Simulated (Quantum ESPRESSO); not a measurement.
# Infrared spectrum of BP from first principles

BP, cubic, space group F4̄3m (No. 216); a = 4.547 Å. The modes were computed with PBE in Quantum ESPRESSO, at the computed lattice constants. Each line is drawn with a width of 10 cm⁻¹, chosen for the plot; the lines are those of transverse modes, and the longitudinal ones of polar modes lie higher.

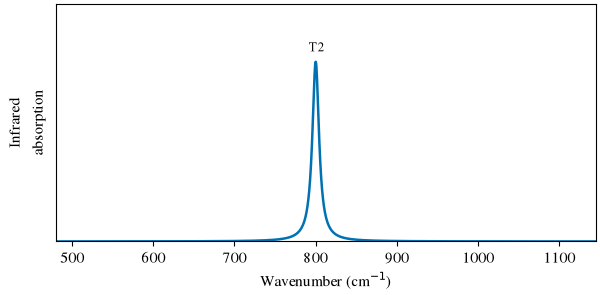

With two atoms in the primitive cell there are 3 optical modes. The two transverse ones lie at 800.2 cm⁻¹; the longitudinal one is lifted by its electric field.

Measured cost of this study's runs, whether or not they are used above (PBE, BP, 2 atoms, k-mesh 8×8×8, cutoff 76 Ry), on shared hosts:

| program | run | hardware | wall time |
| --- | --- | --- | --- |
| Quantum ESPRESSO's pw.x | SCF | 4 MPI ranks of Arm Neoverse V1 | 3.2 s |
| Quantum ESPRESSO's ph.x | phonons by linear response | 4 MPI ranks of Arm Neoverse V1 | 33 s |
| Quantum ESPRESSO's dynmat.x | zone-centre modes, IR and Raman | 1 thread of Arm Neoverse V1 | 0.44 s |

Each time is that of one step. Some steps read the files of earlier runs, which need not all be listed here.

[This study's Quantum ESPRESSO runs used version 7.5.]
